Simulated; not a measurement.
# The crystal structure of MnPSe₃

MnPSe₃ in the trigonal space group R3̄, with a = 6.270 Å and c = 20.082 Å. This is the relaxed structure, by PBEsol.

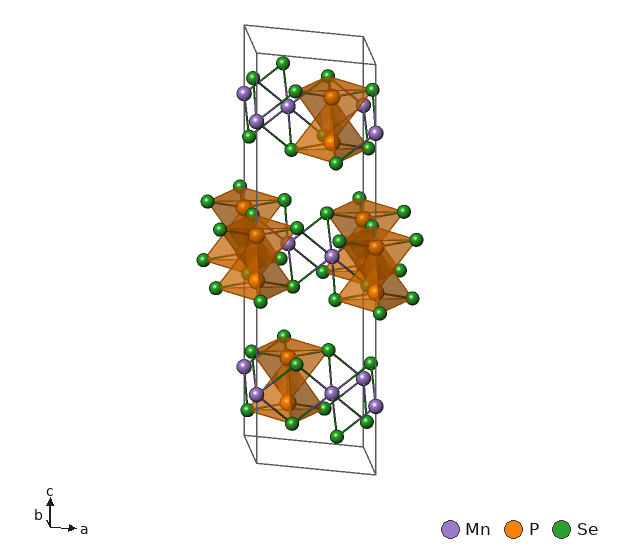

The P atoms sit inside the shaded polyhedra. Thin lines mark the conventional cell. Atoms beyond the cell are drawn where they complete the neighbours of those inside.

Around each Mn lie six Se, at the corners of an octahedron, 2.66 Å away. Around each P lie three Se and one P, at the corners of a tetrahedron, 2.21–2.22 Å away. The MnSe₆ octahedra share edges with one another. Each Se is bound to two Mn and one P. The bonds drawn link the atoms into layers; none run from one layer to the next.

With 6 formula units in a cell of 683.7 Å³ the density is 4.70 g/cm³.

The run (cell relaxation, PBEsol, spin-polarised, MnPSe3, 10 atoms, k-mesh 6×6×6, cutoff 420 eV) took 27 s on 1 × NVIDIA GB200 (shared by up to 2 runs) with 16 threads of Arm Neoverse V2, shared host.
